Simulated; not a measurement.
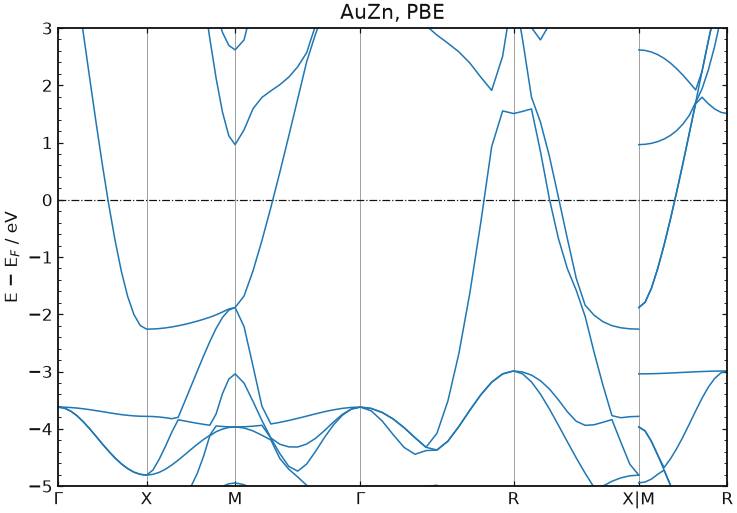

Band structure. Energies are counted from the Fermi level.

Which Bravais lattice do the labels of the path belong to?

A simple cubic lattice: the path Γ–X–M–Γ–R–X|M–R runs through the special points of its Brillouin zone.

The material is CsCl-type AuZn, space group Pm-3m, 2 atoms in the cell; cubic a = 3.147 Å.

PBE, built-in PAW, no spin polarisation, no spin-orbit coupling, 8×8×8 k mesh, 420 eV cutoff, Fermi-Dirac smearing of 0.05 eV.

Metal, semiconductor or insulator?

A metal: 2 bands cross the Fermi level along this path.

On which lines of the path do bands cross the Fermi level?

Bands cross the Fermi level on Γ–X, M–Γ, Γ–R, R–X and M–R, and not on X–M.

Spin-orbit coupling is left out, which matters for Au. The k mesh is thin for a metal, so its Fermi level is uncertain. The cell is at 5 GPa in this functional.

The PBE band structure behind this (2 atoms in its input) took 3.4 s (wall time) on 2 threads of Arm Neoverse N1, with a peak memory of 0.31 GiB. The host was shared with other jobs. The program was a development build.
